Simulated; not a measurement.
## Angle-resolved view of four-layer GeS

Aim: the bands that angle-resolved photoemission would see on four-layer GeS, and the vacuum level.

Main program and level: unnamed code; DFT, LDA, plane-wave PAW, default files, scalar-relativistic.

## (1) The structure

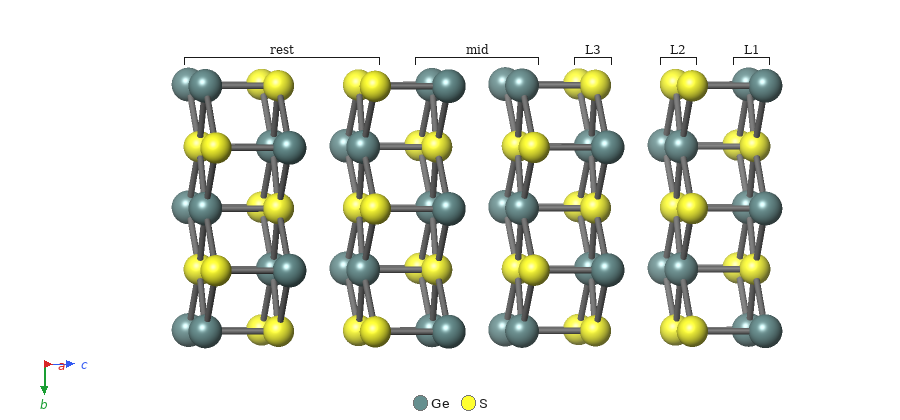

Start, viewed from the side, with the c axis across the page; germanium teal, sulfur yellow. 2×2×1 cells are drawn. Some periodic images of atoms are drawn too.

The cell holds 16 atoms: 8 Ge and 8 S. Cell: a = 3.862 Å, b = 3.868 Å, c = 34.057 Å, α = 90.0°, β = 90.0°, γ = 90.0°. It derives from GeS. How the cell was made: sheets cut from a layered crystal; 4 sheets. Regions: L1, 2 atoms (1 S and 1 Ge); L2, 2 atoms (1 Ge and 1 S); L3, 2 atoms (1 S and 1 Ge); mid, 4 atoms (2 S and 2 Ge); rest, 6 atoms (3 S and 3 Ge). Vacuum lies along c.

## (2) Layer-resolved bands, DOS and potential

The main run: bands along the zone's path, each state's share in the top and middle regions, the DOS and the planar potential.

input.yaml reads:

```yaml
crystal:
  lattice:
    - [3.86175071, 0.0, 0.0]
    - [0.0, 3.868237908, 0.0]
    - [0.0, 0.0, 34.0573463827]
  atoms:
    - { symbol: Ge, position: [0.75, 0.0, 0.7576579422] }
    - { symbol: S, position: [0.25, 0.5, 0.7555337275] }
    - { symbol: S, position: [0.75, 0.0, 0.6893704108] }
    - { symbol: Ge, position: [0.25, 0.5, 0.6869283641] }
    - { symbol: Ge, position: [0.75, 0.5, 0.610208759] }
    - { symbol: S, position: [0.25, 0.0, 0.6067013949] }
    - { symbol: S, position: [0.75, 0.5, 0.5416201052] }
    - { symbol: Ge, position: [0.25, 0.0, 0.5381177312] }
    - { symbol: Ge, position: [0.75, 0.0, 0.4618822688] }
    - { symbol: S, position: [0.25, 0.5, 0.4583798948] }
    - { symbol: S, position: [0.75, 0.0, 0.3932986051] }
    - { symbol: Ge, position: [0.25, 0.5, 0.389791241] }
    - { symbol: Ge, position: [0.75, 0.5, 0.3130716359] }
    - { symbol: S, position: [0.25, 0.0, 0.3106295892] }
    - { symbol: S, position: [0.75, 0.5, 0.2444662725] }
    - { symbol: Ge, position: [0.25, 0.0, 0.2423420578] }
kpoints:
  mp_grid: { grid: [8, 8, 1] }
scf:
  occupations: { method: fermi_dirac, width: 0.02 }
  n_extra_bands: 17
hamiltonian:
  xc: lda
  pseudopotentials: { kind: paw }
output:
  forces: true
  write_potential: true
  volumetric_format: []
  dos:
    projected: true
    de: 0.05
    e_range: [-30, 12]
    method: { smearing: { sigma: 0.12, scheme: gaussian } }
  eigenstates:
    kpoints:
      - [0.5, 0.0, 0.0]
      - [0.45, 0.0, 0.0]
      - [0.4, 0.0, 0.0]
      - [0.35, 0.0, 0.0]
      - [0.3, 0.0, 0.0]
      - [0.25, 0.0, 0.0]
      # [... 28 more points ...]
      - [0.5, 0.125, 0.0]
      - [0.5, 0.0625, 0.0]
    e_range: [-8.0, 6.0]
    unfold:
      supercell_matrix: [[1, 0, 0], [0, 1, 0], [0, 0, 1]]
      layers:
        axis: 3
        edges: [0.124893, 0.351431, 0.39091, 0.60909, 0.648568, 0.875105]
```

The run is started by

```bash
$ dft run input.yaml --threads 8 --pin off --max-ram 20480MiB --backend cpu --events-out ev --progress --plain --runs-dir out
```

Numbers of over 12 decimals in the logs are rounded to 6 here.

Output:

```text
scf.n_extra_bands = 17 over 80 filled bands (N_el = 160.0): the run solves 97 bands
Engine: dft, aarch64-unknown-linux-gnu
Pseudopotentials: kind: paw
Pseudopotential: Ge, paw, valence charge 14, recommended cutoff 420 eV (normal), Ge.paw
Pseudopotential: S, paw, valence charge 6, recommended cutoff 420 eV (normal), S.paw
Functional definition: SPW92
  exchange = slater_x
  correlation = pw_c
Crystal: 16 atoms, lattice volume = 508.754 Å³
Basis set: ecut = 420 eV, 10049 PW (Γ)
Bands: 97, of which v1, the nominal top of the filled ones, is band 80 counted from 1 (79 counted from 0)
Symmetry: 8 space group operations
Space group: Pmma (ITA 51), of the structure as read, at distance tolerance 8.0e-5 Å
k-points: 25 of 64
Non-local potential: Ge, projectors of the file, l = 0: 2, l = 1: 2, l = 2: 3, l = 3: 1
Non-local potential: S, projectors of the file, l = 0: 2, l = 1: 2, l = 2: 2
PAW form: soft (Blöchl's): semilocal exchange-correlation on the pseudo side does not see the compensation charge
PAW frozen core: Ge, regenerated for the run's functional, and the local potential with it (the file was generated under x = pbe(κ = 0.804, μ = 0.219515), c = pbe(β = 0.066725))
PAW frozen core: S, regenerated for the run's functional, and the local potential with it (the file was generated under x = pbe(κ = 0.804, μ = 0.219515), c = pbe(β = 0.066725))
PAW one-centre angular grid: Ge, 590 points (default); XC on 64 Gauss nodes
PAW one-centre angular grid: S, 110 points (default); XC on 64 Gauss nodes
Initial density: superposition of atomic densities (neutral atoms: chi_scale 0, normalization atom), corrected by the library's trained network
Initial wavefunctions: pseudopotential atomic-orbital guess
Functional: x = slater, c = lda
SCF iter   1: F=—  HF=-40685.750869 eV  |F-HF|=—  |Δ(HF+E_count)|=         —  Δρ=4.44e-3  dr2=1.84e-1  ethr=1.77e-3  ⟨swp⟩=7.3  Hψ=9725  notcnv=0  defer=28
preconditioner: auto → Resta (q_TF=auto, 2.250 Å⁻¹)  ε∞=2.3  [insulator: Δε(μ)=0.870 eV  Ē_g=18.293 eV  σ=0.020 eV  W_gap=1.00  n_scr=92 (ndim 8)  ℏωp=20.8 eV  f_vac=0.387  D(μ)=0.00/eV (n_scr^D=0)  ε∞_Penn≈2.3  vacuum switching on, ρ_ref=2.4e-2 e/Å³]
SCF iter   2: F=—  HF=-40685.716103 eV  |F-HF|=—  |Δ(HF+E_count)|=   3.48e-2  Δρ=2.32e-3  dr2=1.56e-1  ethr=1.15e-4  ⟨swp⟩=3.0  Hψ=3546  notcnv=0  defer=255
SCF iter   3: F=—  HF=-40685.714981 eV  |F-HF|=—  |Δ(HF+E_count)|=   1.12e-3  Δρ=1.68e-3  dr2=1.64e-1  ethr=9.74e-5  ⟨swp⟩=3.6  Hψ=3117  notcnv=0  defer=256
SCF iter   4: F=—  HF=-40685.701407 eV  |F-HF|=—  |Δ(HF+E_count)|=   1.36e-2  Δρ=6.64e-4  dr2=1.87e-3  ethr=9.74e-5  ⟨swp⟩=2.1  Hψ=2856  notcnv=0  defer=253
SCF iter   5: F=—  HF=-40685.701390 eV  |F-HF|=—  |Δ(HF+E_count)|=   1.72e-5  Δρ=2.43e-4  dr2=1.37e-3  ethr=1.17e-6  ⟨swp⟩=2.2  Hψ=3248  notcnv=0  defer=254
SCF iter   6: F=—  HF=-40685.701280 eV  |F-HF|=—  |Δ(HF+E_count)|=   1.10e-4  Δρ=9.45e-5  dr2=1.57e-4  ethr=8.57e-7  ⟨swp⟩=2.0  Hψ=2672  notcnv=0  defer=254
SCF iter   7: F=—  HF=-40685.701277 eV  |F-HF|=—  |Δ(HF+E_count)|=   2.65e-6  Δρ=4.18e-5  dr2=9.82e-6  ethr=9.81e-8  ⟨swp⟩=2.0  Hψ=2692  notcnv=0  defer=254
SCF iter   8: F=—  HF=-40685.700867 eV  |F-HF|=—  |Δ(HF+E_count)|=   4.10e-4  Δρ=9.27e-6  dr2=6.81e-7  ethr=6.14e-9  ⟨swp⟩=2.1  Hψ=3025  notcnv=0  defer=254
SCF iter   9: F=-40685.700867 eV  HF=-40685.700867 eV  |F-HF|=4.07e-10  |Δ(HF+E_count)|=   1.06e-7  Δρ=2.32e-6  dr2=2.46e-8  ethr=6.25e-11  ⟨swp⟩=16.2  Hψ=21579  notcnv=0
SCF 1 converged in 9 iterations: F = -40685.700867 eV  dr2 = 2.46e-8
  greatest PAW one-centre occupation: 0.999 electrons in one spin orbital (limit 2), on the Ge atom at site 15 (counted from 0), in its partial waves of l = 2
NSCF: frozen V_eff on 36 k-points
WARN: The output density's exchange-correlation potential varies sharply where the density is thin. Do not read a vacuum level from v_tot or v_xc, or from such a field of the output density. On a cell that repeats whose density bears no net charge and no dipole along the vacuum's axis use v_es (v_loc + v_h of the components); under efield.dipole_correction with no amplitude use v_es + v_field, which holds any externa [...]
SCF converged after 9 iterations
Free energy (F): -40685.700867 eV
Harris-Foulkes:  -40685.700867 eV  (|F-HF|=4.07e-10)
Internal energy: -40685.700867 eV  (E = F + TS)
E sigma→0 (E₀):  -40685.700867 eV
Fermi energy:    3.521451 eV
--- Per-component energies (eV) ---
  E_band       = -1945.414910
  E_kinetic    = 1736.556591
  E_local      = -169140.824618  (includes V_loc(G=0)·N_el)
  E_nonlocal   = 3571.367736
  E_hartree    = 82803.921459
  E_xc         = -1371.636083
  E_vxc        = -1221.373201  (∫ρ·V_xc dr)
  E_paw        = -20037.140611  (= ΣΔE_a)
  E_vpaw       = -2498.958401  (= ΣTr[D̂ρ^β])
  E_aug_tail   = 0.002569  (compensation charges beyond the density's cutoff)
  E_ewald      = 61735.559900
  E_core_change = 16.492190  (= ΣΔE_core)
  E_smearing   = -0.000000  (= −TS)
  E_closure    = -0.000000  (closes the sum)
  Σ components = -40685.700867   (vs F -40685.700867, Δ=0.00e0)
--- Forces (eV/Å), atoms counted from 1 ---
  atom   1  Ge     0.00000000     0.00000000     0.04328192
  atom   2  S      0.00000000     0.00000000     0.09020507
  atom   3  S      0.00000000     0.00000000     0.04841858
  atom   4  Ge     0.00000000     0.00000000     0.04977024
  atom   5  Ge     0.00000000     0.00000000     0.00750967
  atom   6  S      0.00000000     0.00000000     0.00528457
  atom   7  S      0.00000000     0.00000000     0.00202810
  atom   8  Ge     0.00000000     0.00000000     0.00256722
  atom   9  Ge     0.00000000     0.00000000    -0.00256722
  atom  10  S      0.00000000     0.00000000    -0.00202810
  atom  11  S      0.00000000     0.00000000    -0.00528457
  atom  12  Ge     0.00000000     0.00000000    -0.00750967
  atom  13  Ge     0.00000000     0.00000000    -0.04977024
  atom  14  S      0.00000000     0.00000000    -0.04841858
  atom  15  S      0.00000000     0.00000000    -0.09020507
  atom  16  Ge     0.00000000     0.00000000    -0.04328192
  max |Σ_I F_I| component: 0.00e0 eV/Å
--- Band table (eV; the first three rows and the last of 25) ---
  k-point 0: bands = [... 76 lower, 2.2684, 2.2923, 2.4139, 2.4249, 4.0953, 5.0463, 6.3270, 6.4202, ... 13 higher]
  k-point 1: bands = [... 76 lower, 2.2050, 2.3042, 2.3815, 2.3986, 4.1484, 5.1035, 6.0986, 6.2698, ... 13 higher]
  k-point 2: bands = [... 76 lower, 2.3763, 2.3897, 2.5254, 2.5366, 4.4441, 4.8463, 5.0994, 5.1131, ... 13 higher]
  k-point 24: bands = [... 76 lower, 1.1440, 1.1440, 1.1563, 1.1563, 6.3359, 6.3359, 6.3745, 6.3745, ... 13 higher]
```

Run time: 26 s. Hardware: 8 threads of Arm Neoverse V2, shared host; peak memory 2.9 GiB.

This step gave:

```yaml
free_energy: -40685.7009 eV
fermi_energy: 3.521 eV
symmetry_operations: 8
gap_on_the_k_mesh: 0.8954 eV
zero_of_energy: valence-band maximum
share_of_occupied_states_in_no_projected_shell: 0.0039 of the occupied states in the window
ionisation_potential_upper_face: 4.831 eV
upper_vacuum_level_less_the_lowest_empty_level_kohn_sham_affinity: 4.067 eV
ionisation_potential_lower_face: 4.831 eV
gap_on_the_path: 0.764 eV
```

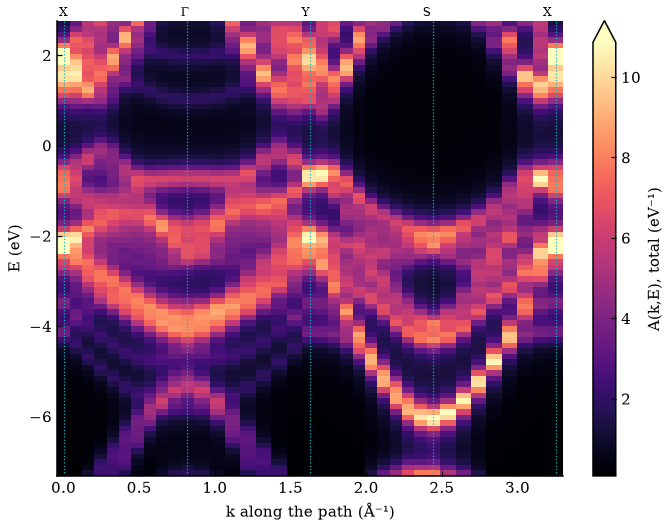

A(k,E), total over k along the path and E. Zero: valence-band maximum.

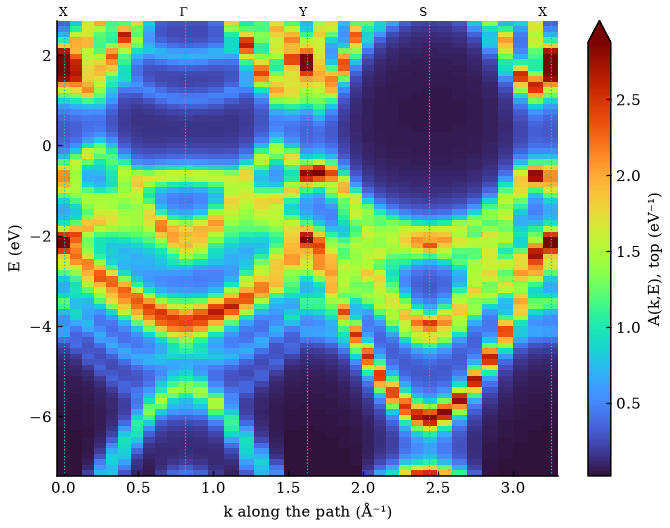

A(k,E), top over k along the path and E. Zero: valence-band maximum.

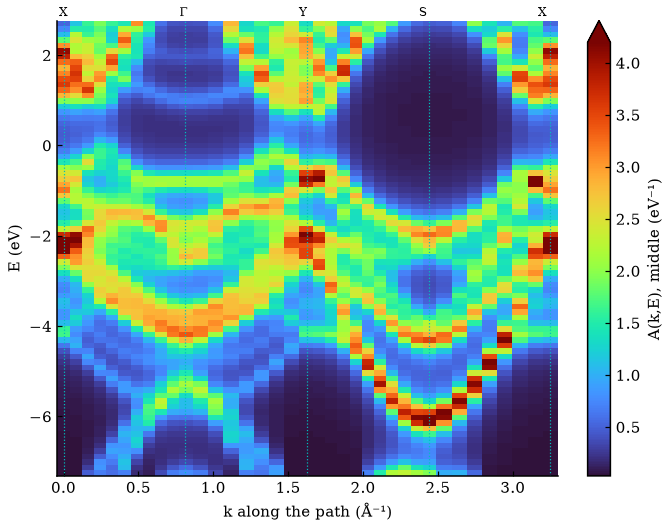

A(k,E), middle over k along the path and E. Zero: valence-band maximum.

Peaks of A(k,E) at the labelled points: for each region the eleven nearest the zero at most, each over 6 % of that point's highest, and the highest may be left out; weight and spread sum the levels within three half widths or 0.3 eV, so near peaks share levels. Peaks of the spectral function, the first 40 of 74 rows:

| point | weight on | E (eV) | A (1/eV) | weight near the peak | rms spread of levels (eV) |
| --- | --- | --- | --- | --- | --- |
| X | total | -4.12 | 3.766 | 2 | 0 |
| X | total | -3.5 | 4.128 | 2 | 0 |
| X | total | -2.16 | 13.21 | 12 | 0.224 |
| X | total | -0.92 | 8.038 | 8 | 0.207 |
| X | total | 1.54 | 10.59 | 16 | 0.344 |
| X | total | 1.94 | 11.76 | 12 | 0.233 |
| X | top | -4.12 | 0.642 | 0.294 | 0 |
| X | top | -3.5 | 1.285 | 0.673 | 0 |
| X | top | -2.66 | 1.707 | 1.906 | 0.229 |
| X | top | -2.12 | 3.274 | 3.031 | 0.249 |
| X | top | -0.68 | 2.163 | 1.99 | 0.187 |
| X | top | 1.56 | 3.055 | 4.034 | 0.295 |
| X | top | 1.9 | 3.409 | 3.728 | 0.246 |
| X | middle | -4.14 | 1.782 | 1.008 | 0 |
| X | middle | -3.5 | 1.115 | 0.455 | 0 |
| X | middle | -2.18 | 5.365 | 4.712 | 0.193 |
| X | middle | -1 | 3.226 | 3.001 | 0.214 |
| X | middle | 1.36 | 3.604 | 3.943 | 0.286 |
| X | middle | 2.06 | 4.094 | 3.707 | 0.233 |
| Γ | total | -5.34 | 5.817 | 5 | 0.243 |
| Γ | total | -4.08 | 8.354 | 10 | 0.289 |
| Γ | total | -3.9 | 8.311 | 9 | 0.237 |
| Γ | total | -1.92 | 6.709 | 8 | 0.282 |
| Γ | total | -0.74 | 6.148 | 4 | 0.07 |
| Γ | total | 1.02 | 1.948 | 1 | 0 |
| Γ | total | 1.96 | 2.021 | 1 | 0 |
| Γ | top | -5.38 | 1.404 | 1.158 | 0.226 |
| Γ | top | -3.9 | 2.436 | 2.328 | 0.215 |
| Γ | top | -2.22 | 1.919 | 2.192 | 0.257 |
| Γ | top | -1.96 | 1.926 | 2.192 | 0.257 |
| Γ | top | -0.66 | 1.654 | 0.992 | 0.035 |
| Γ | top | 1.02 | 0.486 | 0.244 | 0 |
| Γ | top | 1.96 | 0.706 | 0.378 | 0 |
| Γ | middle | -5.32 | 2.141 | 1.854 | 0.255 |
| Γ | middle | -4.18 | 3.387 | 3.491 | 0.251 |
| Γ | middle | -3.78 | 2.857 | 3.497 | 0.248 |
| Γ | middle | -2.48 | 2.83 | 2.342 | 0.215 |
| Γ | middle | -1.76 | 2.432 | 1.971 | 0.212 |
| Γ | middle | -0.8 | 2.259 | 1.314 | 0.027 |
| Γ | middle | 1.02 | 0.723 | 0.382 | 0 |

The DOS has structure finer than the step of the table below, so its rows give means over 2.5 eV, whole bins alone (the curve runs from -26.6 to 2.42 eV). Peaks (eV: height): total -24.68: 288; S 3p -2.88: 7.81, -2.48: 9.29, -1.98: 10.2, -0.68: 9.49; Ge 4p -4.08: 3.31, -3.48: 3.46, 1.52: 7.94, 2.02: 6.48; Ge 4s -14.28: 0.917, -7.88: 4.94, -7.48: 4.69, -0.68: 2.91; S 3s -12.58: 12.5.

The DOS by E, zero at the valence-band maximum; means over each step; values in states/eV/cell:

| E (eV) | total | S 3p | Ge 4p | Ge 4s | S 3s | Ge 3d |
| --- | --- | --- | --- | --- | --- | --- |
| -25.0 | 32.0 | 0.0108 | 0.00247 | 2.4e-4 | 0.00650 | 32.0 |
| -22.5 | 0 | 0 | 0 | 0 | 0 | 0 |
| -20.0 | 0 | 0 | 0 | 0 | 0 | 0 |
| -17.5 | 0 | 0 | 0 | 0 | 0 | 0 |
| -15.0 | 1.29 | 0.0446 | 0.230 | 0.280 | 0.733 | 4.1e-4 |
| -12.5 | 5.11 | 0.0874 | 0.864 | 0.331 | 3.81 | 0.00725 |
| -10.0 | 0.979 | 0.301 | 0.0414 | 0.600 | 0.0335 | 0 |
| -7.5 | 4.98 | 1.38 | 0.191 | 2.82 | 0.580 | 0.00103 |
| -5.0 | 5.64 | 3.12 | 1.88 | 0.398 | 0.199 | 0.00226 |
| -2.5 | 10.3 | 6.97 | 2.31 | 0.734 | 0.160 | 0.00549 |
| 0.0 | 4.28 | 2.27 | 1.06 | 0.736 | 0.125 | 0.00126 |

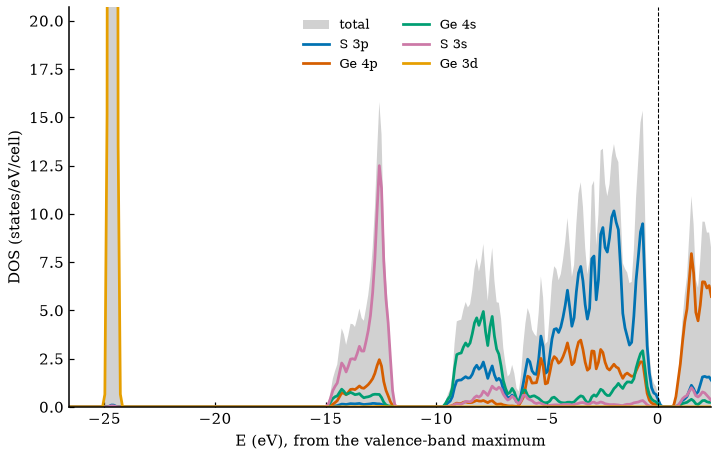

DOS, plotted against E. The peaks of deep states run off the scale.

Sums over each group's atoms; a table of it gives point samples, which can step over narrow peaks. Table of DOS of the group by E, zero at the valence-band maximum; 7 of 25 lines; values in states/eV:

| E (eV) | other layers: S 3p | middle: S 3p | other layers: Ge 4p | other layers: Ge 4s | layer 1: S 3p | layer 2: S 3p | layer 3: S 3p |
| --- | --- | --- | --- | --- | --- | --- | --- |
| -16 | 0 | 0 | 0 | 0 | 0 | 0 | 0 |
| -14 | 0.0552 | 0.0374 | 0.285 | 0.273 | 0.0165 | 0.0196 | 0.0192 |
| -12 | 0.00182 | 0.00184 | 0.0631 | 0.00798 | 3.0e-4 | 8.3e-4 | 6.9e-4 |
| -10 | 3.8e-6 | 5.8e-6 | 0 | 7.2e-6 | 0 | 0 | 2.4e-6 |
| -8 | 0.802 | 0.540 | 0.110 | 1.76 | 0.288 | 0.253 | 0.262 |
| -6 | 0.620 | 0.487 | 0.340 | 0.262 | 0.173 | 0.212 | 0.235 |
| -4 | 1.90 | 1.21 | 1.05 | 0.0795 | 0.638 | 0.646 | 0.618 |
| -2 | 3.57 | 2.53 | 0.831 | 0.347 | 1.31 | 1.08 | 1.17 |
| 0 | 0.163 | 0.0646 | 0.0270 | 0.0664 | 0.0622 | 0.0683 | 0.0329 |
| 2 | 0.495 | 0.367 | 2.38 | 0.103 | 0.150 | 0.171 | 0.173 |

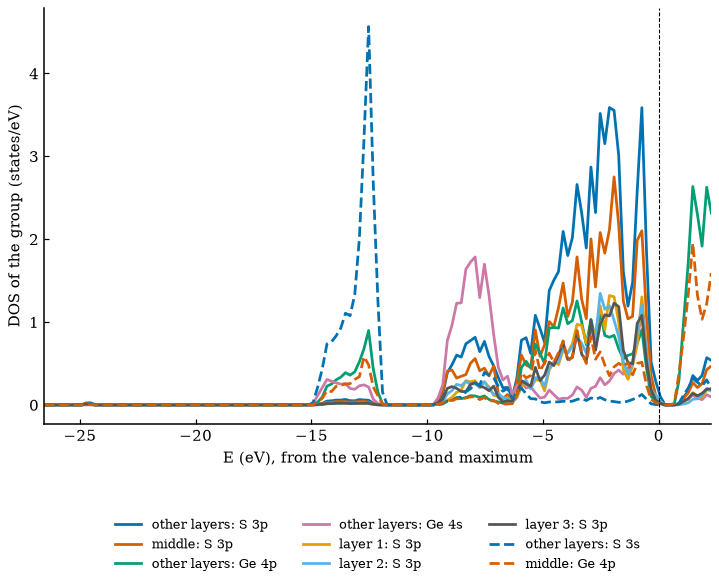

DOS of the group, plotted against E.

Simulated valence spectra by photon energy, shown to 13 eV, since a deeper line would dwarf them at some energies; the 100 % can be that line's tail at the edge; this run's widths, added to any smearing of the DOS itself: Gaussian 0.3 eV, Lorentzian 0.2 eV plus 0.03 an eV of depth. Table of intensity by binding energy, zero at the valence-band maximum; values in % of the maximum within 13 eV:

```csv
binding energy (eV),21.2 eV,150 eV,1486.7 eV,2984.3 eV,5414.7 eV
0,11.3,14.2,9.09,8.01,8.05
2,98.9,99.0,54.7,41.8,36.3
4,67.4,61.8,38.7,29.5,24.4
6,21.1,27.5,25.4,24.2,24.9
8,19.9,45.0,58.0,66.3,78.2
10,1.78,9.58,7.99,7.75,8.31
12,-,36.1,44.7,44.1,43.8
```

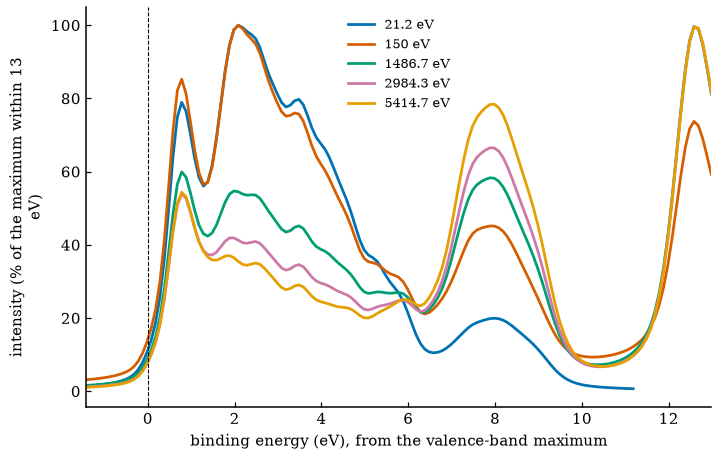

Intensity against binding energy.

Maxima picked by a test of local sharpness, so broad peaks and shoulders can be missing; peaks within 0.45 eV of a curve's cut are left out. Valence peaks, by row:

| photon energy (eV) | binding energy (eV) | height (% of the maximum within 13 eV) | main shell | its share (%) |
| --- | --- | --- | --- | --- |
| 21.2 | 7.956 | 19.93 | S 3p | 90.71 |
| 21.2 | 3.456 | 79.84 | S 3p | 76.55 |
| 21.2 | 2.106 | 100 | S 3p | 85.14 |
| 21.2 | 0.8055 | 79 | S 3p | 84.01 |
| 150 | 24.61 | 4596 | Ge 3d | 99.99 |
| 150 | 12.61 | 73.79 | S 3s | 80.69 |
| 150 | 7.906 | 45.17 | S 3p | 41.43 |
| 150 | 3.406 | 76.1 | S 3p | 84.91 |
| 150 | 2.056 | 100 | S 3p | 88.38 |
| 150 | 0.7555 | 85.47 | S 3p | 80.52 |
| 1487 | 24.61 | 1407 | Ge 3d | 99.97 |
| 1487 | 12.61 | 100 | S 3s | 85.45 |
| 1487 | 7.906 | 58.34 | Ge 4s | 68.41 |
| 1487 | 3.456 | 45.21 | S 3p | 49.11 |
| 1487 | 2.006 | 54.76 | S 3p | 57.38 |
| 1487 | 0.8055 | 60.08 | S 3p | 40.95 |
| 2984 | 24.66 | 582.6 | Ge 3d | 99.93 |
| 2984 | 12.61 | 100 | S 3s | 86.53 |
| 2984 | 7.906 | 66.57 | Ge 4s | 77.96 |
| 2984 | 5.856 | 24.92 | Ge 4s | 39.74 |
| 2984 | 3.456 | 34.6 | Ge 4p | 36.8 |
| 2984 | 2.456 | 40.9 | S 3p | 39.16 |
| 2984 | 1.956 | 41.98 | S 3p | 40.57 |
| 2984 | 0.8055 | 54.07 | Ge 4s | 52.5 |
| 5415 | 24.66 | 258.3 | Ge 3d | 99.84 |
| 5415 | 12.61 | 100 | S 3s | 86.53 |
| 5415 | 7.956 | 78.49 | Ge 4s | 84.22 |
| 5415 | 5.906 | 25.1 | Ge 4s | 51.28 |
| 5415 | 3.456 | 29.06 | Ge 4p | 36.73 |
| 5415 | 2.506 | 35.03 | Ge 4s | 37.98 |
| 5415 | 1.856 | 37.1 | Ge 4s | 48.25 |
| 5415 | 0.8055 | 54.52 | Ge 4s | 66.05 |

(Part 1 of 2 ends here.)

[Logs are printed without paths, hosts, clocks, repeated set-up lines and the standing remarks that a program may print on its own settings, such as how far it seeks lower states.]

[Hosts, paths, dates, database ids (printed as entryN), source tags and the programs' standing remarks are cut or masked in the printed files.]

[Maps of the electrostatic potential energy from the program leave out the sawtooth potential of an applied field or a dipole correction, so their vacuum need not be flat; work functions include it.]
